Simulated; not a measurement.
# TaN: single-point calculation (part 1 of 3)

System: TaN (Fm-3m, 2 atoms in the cell).
Method: DFT PBEsol+U, scalar-relativistic, plane waves, PAW, Ueff = 7 eV on Ta atom 1 d, spin-polarised.

The structure derives from an entry of the Crystallography Open Database. It belongs to a series of runs on one base structure; here: random orbitals: random, high filling. Figures and captions count atoms from 1; the log counts them from 0 in places.

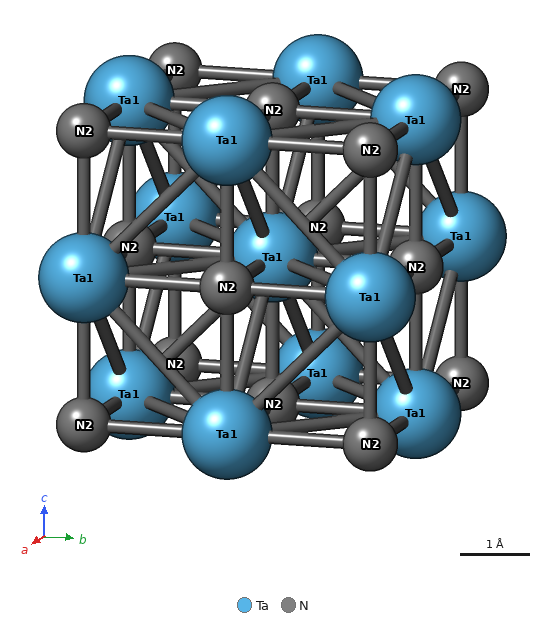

The input geometry (ball-and-stick view of the cell 4 times as large as that of the calculation, set on its symmetry axes, seen slightly off an axis; atoms are numbered from 1 in the order of the input). An atom can appear more than once, as a periodic image. Near neighbours in the periodic cell (some may lie outside the picture): Ta has 6 N at 2.18 Å and 12 Ta at 3.08 Å; N has 6 Ta at 2.18 Å.

Input file:
```yaml
crystal:
  lattice:
    - [0.0, 2.17900131, 2.17900131]
    - [2.17900131, 0.0, 2.17900131]
    - [2.17900131, 2.17900131, 0.0]
  atoms:
    - { symbol: Ta, position: [0.5, 0.5, 0.5], spin: 2.0 }
    - { symbol: "N", position: [0.0, 0.0, 0.0] }
basis:
  ecutwfc: 420
  ecutrho_ratio: 4
kpoints:
  mp_grid: { grid: [7, 7, 7] }
hamiltonian:
  xc: pbesol
  hubbard:
    sites:
      - { site: 0, l: d, u_eff: 7.0, starting_ns: [{ spin: up, occupation_matrix: s0up }, { spin: down, occupation_matrix: s0down }] }
    double_counting: amf
    occupation_matrices:
      s0up:
        matrix:
          - [0.69746, -0.16837, 0.33671, 0.12913, 0.16199]
          - [-0.16837, 0.51388, 0.26997, -0.34808, -0.05365]
          - [0.33671, 0.26997, 0.46404, -0.18304, 0.07004]
          - [0.12913, -0.34808, -0.18304, 0.2655, 0.04023]
          - [0.16199, -0.05365, 0.07004, 0.04023, 0.05913]
      s0down:
        matrix:
          - [0.02, 0.0, 0.0, 0.0, 0.0]
          - [0.0, 0.02, 0.0, 0.0, 0.0]
          - [0.0, 0.0, 0.02, 0.0, 0.0]
          - [0.0, 0.0, 0.0, 0.02, 0.0]
          - [0.0, 0.0, 0.0, 0.0, 0.02]
    ns_hold: { iters: 12 }
scf:
  occupations: { method: gaussian, width: 0.05 }
  lower_state_search: "off"
  max_iter: 150
output:
  forces: true
  stress: true
  eigenvalues: true
  populations: true
  hubbard: { sites: [{ site: 0, l: d }] }
  write_density: true
  write_potential: true
  elf: true
  volumetric_format: npy
magnetization:
  spin_polarized: true
```

Launched with:
```bash
dft run input.yaml --threads 2 --pin off --max-ram 3072MiB --backend cpu --events-out ev --progress --plain --runs-dir out
```

Log:
```
Warning: crystal.symmetry: narrowed to the stabiliser of the occupation matrices — unitary ops 48 → 2; lowered by the specified shell (site 0, l: d); largest admitted image defect 2.2e-16, smallest excluded 2.6e-1 — at a splitting's scale: the group the occupation matrices' own texture admits
Ta: projections on atomic orbitals take those of the free atom [Kr 4d10 4f14] 5s2 5p6 5d3 6s2, of charge +0.00 (hamiltonian.pseudopotentials.projection_atoms); the dataset's partial waves leave at most 6.0e-5 of an orbital's norm unspanned inside its sphere
N: projections on atomic orbitals take those of the free atom [He] 2s2 2p3, of charge +0.00 (hamiltonian.pseudopotentials.projection_atoms); the dataset's partial waves leave at most 9.3e-9 of an orbital's norm unspanned inside its sphere
Engine: dft, aarch64-unknown-linux-gnu
Pseudopotentials: kind: paw
Pseudopotential: Ta, paw, valence charge 13, recommended cutoff 420 eV (normal), Ta.paw
Pseudopotential: N, paw, valence charge 5, recommended cutoff 420 eV (normal), N.paw
Functional definition: PBEsol
  exchange = pbesol_x
  correlation = pbesol_c
Crystal: 2 atoms, lattice volume = 20.692 Å³
Basis set: ecut = 420 eV, 411 PW (Γ), exchange–correlation on 48×48×48 points (8 copies of the dense FFT grid, shifted against one another)
Bands: 14, of which v1, the nominal top of the filled ones, is band 9 counted from 1 (8 counted from 0)
Symmetry: 2 space group operations
k-points: 172 of 343
Non-local potential: Ta, projectors of the file, l = 0: 3, l = 1: 2, l = 2: 2, l = 3: 1
Non-local potential: N, projectors of the file, l = 0: 2, l = 1: 2, l = 2: 1
PAW form: soft (Blöchl's): semilocal exchange-correlation on the pseudo side does not see the compensation charge
PAW frozen core: Ta, regenerated for the run's functional, and the local potential with it (the file was generated under x = pbe(κ = 0.804, μ = 0.2195149727645171), c = pbe(β = 0.06672455060314922))
PAW frozen core: N, regenerated for the run's functional, and the local potential with it (the file was generated under x = pbe(κ = 0.804, μ = 0.2195149727645171), c = pbe(β = 0.06672455060314922))
PAW one-centre angular grid: Ta, 590 points (default); XC on 64 Gauss nodes
PAW one-centre angular grid: N, 110 points (default); XC on 64 Gauss nodes
Initial density: superposition of atomic densities (chi_scale 0.1, normalization cell, long waves kept (reshape's long-wave potential 0.00 eV rms))
Starting moments: Σ|m| = 2 μB on 1 of 2 sites
Initial wavefunctions: pseudopotential atomic-orbital guess
Functional: x = pbesol(κ = 0.804, μ = 0.12345679012345678), c = pbesol(β = 0.046)
```

Time and hardware: the run behind this (2 atoms in its input) took 35 s of wall time on 2 threads of Arm Neoverse V2, with a peak memory of 0.54 GiB. The host was shared, and the program was a development build.
